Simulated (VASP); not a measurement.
# Electron bands of ZnS, by element

Sphalerite (ZnS) (space group F4̄3m, No. 216), a = 5.409 Å. A PBE calculation by VASP (5 × 5 × 5 k-points). The size of the dots shows how much of each state lies on each element, as shares of the weight projected on atoms.

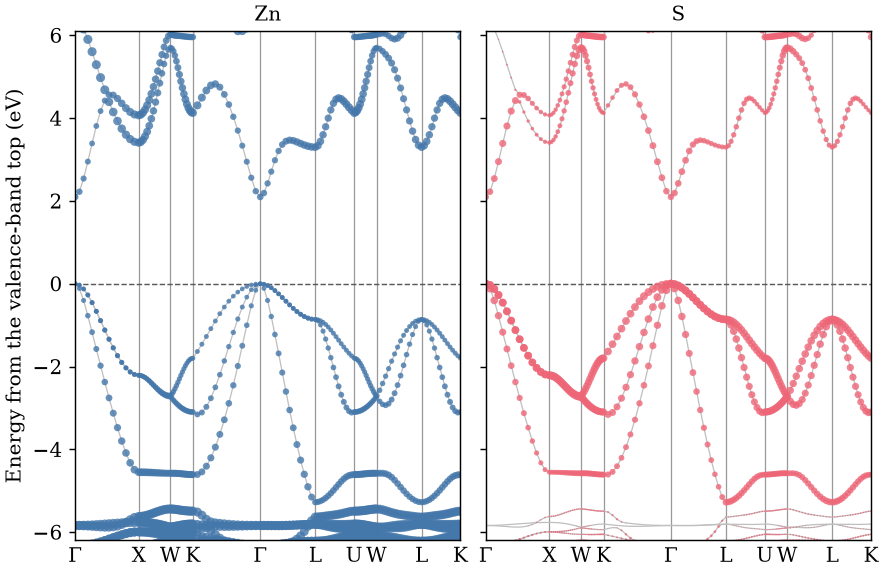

At the valence-band top, at Γ, 75 % of the weight lies on S and 25 % on Zn. At the conduction-band bottom, at Γ, 52 % of the weight lies on Zn and 48 % on S. Both band edges lie at Γ on this path. The gap is 2.10 eV and direct on this path, to within 0.01 eV. PBE as a rule gives too small a gap, so the measured one is probably larger.

Cost of the run (VASP, SCF and bands, PBE, ZnS, 2 atoms, k-mesh 5×5×5, cutoff 400 eV): 27 s of wall time on 4 MPI ranks of Intel Xeon Platinum 8488C (Sapphire Rapids), shared host.
